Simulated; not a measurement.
# CHAl (triplet): inputs that go wrong at angle C2–Al1–H3 = 121.9°

2 inputs are run for CHAl (triplet) as typed; the log has to tell whether the result can be used and what must change.

Program: an electronic-structure code, Gaussian basis. Level of theory: the settings change from run to run. These are calculated values, not measurements.

15 further runs of the same task are left out: 14 that didn't finish, 1 set aside as unsound or not needed.

### 1 The system

The geometry derives from a PBE0/def2-TZVP stationary point (not a proven minimum). One angle is set to the value named; bond lengths are kept.

3 atoms, charge 0, spin multiplicity 3.

Atoms are counted from 1 here; the program's logs count them from 0.

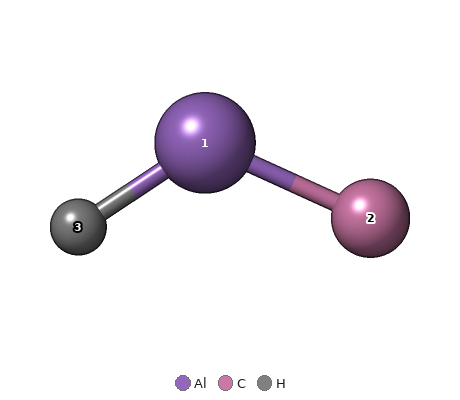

The structure; aluminium purple, carbon pink, hydrogen grey; atoms are numbered from 1 in the order of the file.

### 2 Try 1

in.yaml reads:

```yaml
crystal:
  periodic: [false, false, false]
  atoms:
    - {symbol: Al, position_ang: [-0.298972, 0.000000, 0.467721]}
    - {symbol: C, position_ang: [0.631482, 0.000000, -1.207414]}
    - {symbol: H, position_ang: [0.478381, 0.000000, 1.867222]}
basis:
  gaussian: {orbitals: "6-31G*"}
magnetization: {spin_polarized: false, initial_magnetization: 2}
correlation: {method: mrci, electrons: valence}
```

Command:

```bash
$ dft run in.yaml --threads 1 --pin off --events-out ev --progress --plain --max-ram 2393MiB
```

Log:

```text
Error: YAML parse error: error: line 10 column 23: unknown variant `mrci`, expected one of mp2, rpa, ccsd, ccsd_t, bccd, bccd_t, ccsdt, ccsdt_q, ccsdt_q_b, ccsdtq, fci, sc_nevpt2, fic_nevpt4_sd, fic_mrcisd_q, fic_mrcisd_q_relaxed
  --> <input>:10:23
   |
 8 |   gaussian: {orbitals: "6-31G*"}
 9 | magnetization: {spin_polarized: false, initial_magnetization: 2}
10 | correlation: {method: mrci, electrons: valence}
   |                       ^ unknown variant `mrci`, expected one of mp2, rpa, ccsd, ccsd_t, bccd, bccd_t, ccsdt, ccsdt_q, ccsdt_q_b, ccsdtq, fci, sc_nevpt2, fic_nevpt4_sd, fic_mrcisd_q, fic_mrcisd_q_relaxed
```

Run time: 0.03 s. Hardware: 1 thread of AMD EPYC 9R45, shared host.

**Diagnosis.** The run was refused. The method's name isn't one that the program knows. To mend it, name one from the list in the message.

### 3 Try 2

in.yaml reads:

```yaml
crystal:
  periodic: [false, false, false]
  atoms:
    - {symbol: Al, position_ang: [-0.298972, 0.000000, 0.467721]}
    - {symbol: C, position_ang: [0.631482, 0.000000, -1.207414]}
    - {symbol: H, position_ang: [0.478381, 0.000000, 1.867222]}
basis:
  gaussian: {orbitals: 6-31G}
magnetization: {spin_polarized: true, initial_magnetization: 10}
correlation: {method: bccd, electrons: all}
```

Same command.

Log:

```text
Functional definition: HF
  name "HF"
  cite "Fock, Z. Phys. 61, 126 (1930) doi:10.1007/BF01340294"
  parent pbe
  exchange = exact_x
  correlation = 0
297 factors; integrals over basis functions are off by at most 1.5e-4 eV
mean field evaluation 1: about -7527.9321 eV, gradient 8.4e0 eV
mean field evaluation 2: about -7528.0474 eV, gradient 8.5e0 eV
mean field evaluation 4: about -7528.8635 eV, gradient 4.0e-1 eV
mean field evaluation 8: about -7528.8713 eV, gradient 2.8e-3 eV
mean field evaluation 16: about -7528.6937 eV, gradient 1.3e-1 eV
mean field evaluation 32: about -7528.8240 eV, gradient 1.3e-1 eV
mean field evaluation 64: about -7528.8586 eV, gradient 1.5e-1 eV
mean field evaluation 96: about -7528.8242 eV, gradient 1.6e-6 eV
mean field evaluation 128: about -7528.6204 eV, gradient 2.4e-3 eV
mean field evaluation 160: about -7526.3213 eV, gradient 3.3e-2 eV
mean field evaluation 192: about -7525.2968 eV, gradient 1.2e-1 eV
mean field evaluation 224: about -7528.6123 eV, gradient 4.7e-1 eV
mean field evaluation 256: about -7526.2472 eV, gradient 8.3e-1 eV
mean field evaluation 288: about -7525.2766 eV, gradient 2.0e-2 eV
mean field evaluation 320: about -7525.8292 eV, gradient 6.8e-3 eV
mean field evaluation 352: about -7528.6129 eV, gradient 1.1e0 eV
mean field evaluation 384: about -7526.2551 eV, gradient 1.2e-1 eV
mean field evaluation 416: about -7525.2934 eV, gradient 1.4e-1 eV
a density is far from that of the atoms, so the factors are made again for it
337 factors; integrals over basis functions are off by at most 3.4e-5 eV
mean field evaluation 448: about -7528.8719 eV, gradient 2.2e-6 eV
mean field evaluation 480: about -7528.8719 eV, gradient 3.8e-6 eV
mean field evaluation 512: about -7528.8711 eV, gradient 2.1e-1 eV
mean field evaluation 544: about -7528.8249 eV, gradient 6.8e-5 eV
mean field evaluation 576: about -7528.6211 eV, gradient 3.0e-3 eV
mean field evaluation 608: about -7526.3329 eV, gradient 4.4e-2 eV
mean field evaluation 640: about -7525.2956 eV, gradient 2.8e-1 eV
mean field evaluation 672: about -7528.8249 eV, gradient 3.3e-4 eV
mean field evaluation 704: about -7526.3223 eV, gradient 6.8e-4 eV
mean field evaluation 736: about -7525.3166 eV, gradient 6.1e-2 eV
mean field evaluation 768: about -7525.8301 eV, gradient 8.5e-3 eV
mean field evaluation 800: about -7528.8719 eV, gradient 2.6e-3 eV
mean field evaluation 832: about -7526.2523 eV, gradient 1.5e-1 eV
mean field evaluation 864: about -7525.3278 eV, gradient 6.9e-1 eV
mean field -7528.87194041 eV, -276.6809405572 hartree, gradient 1.9e-6 eV, S^2 30.000013; 16 other end points of the search recorded, 0 dependent functions left out
determinant -7528.87194041 eV, -276.6809405572 hartree, with singles and doubles -7529.34863563 eV, -276.6984587837 hartree
determinant -7528.82490798 eV, -276.6792121474 hartree, with singles and doubles -7529.30230741 eV, -276.6967562528 hartree
determinant -7528.62109814 eV, -276.6717222741 hartree, with singles and doubles -7529.10133097 eV, -276.6893705051 hartree
determinant -7526.32230974 eV, -276.5872433583 hartree, with singles and doubles -7526.83844031 eV, -276.6062108071 hartree
determinant -7526.25396530 eV, -276.5847317465 hartree, with singles and doubles -7526.76944297 eV, -276.6036752017 hartree
determinant -7525.83012538 eV, -276.5691559167 hartree, with singles and doubles -7526.37165529 eV, -276.5890567740 hartree
determinant -7528.87194041 eV, -276.6809405572 hartree, with singles and doubles -7529.34926989 eV, -276.6984820923 hartree
determinant -7528.82490798 eV, -276.6792121474 hartree, with singles and doubles -7529.30329286 eV, -276.6967924674 hartree
determinant -7528.62109814 eV, -276.6717222741 hartree, with singles and doubles -7529.10320976 eV, -276.6894395491 hartree
reference -7528.87194041 eV, -276.6809405572 hartree; 15, 5 occupied and 9, 19 virtual orbitals, 337 factors
second order -0.35973988 eV of doubles, -0.00000000 eV of singles
cycle   1  -0.47707103 eV  change    2.6e-4 eV  update   1.1e-3
cycle   2  -0.47688378 eV  change    1.9e-4 eV  update   2.4e-4
cycle   3  -0.47682523 eV  change    5.9e-5 eV  update   6.2e-5
cycle   4  -0.47682348 eV  change    1.7e-6 eV  update   2.0e-5
Total energy: -7529.34876389 eV, -276.6984634971 hartree
```

It took 1.8 s on 1 thread of AMD EPYC 9R45, shared host.

What is wrong: The run converged, which proves nothing about the input. Far too many unpaired electrons are asked for. Its energy belongs to the state of multiplicity 11, not to the triplet that was meant. To mend it, set initial_magnetization to that of the wanted state.

### 4 How the runs ended

```
try              level      ended                                               cause    time
  1      'mrci'/6-31G*    refused  the method's name isn't one that the program knows  0.03 s
  2  BCCD on UHF/6-31G  converged       far too many unpaired electrons are asked for   1.8 s
```

1 refused, 1 converged. The input that converges on a wrong geometry or spin is the dangerous one: no error points at it, so geometry and ⟨S²⟩ have to be checked.
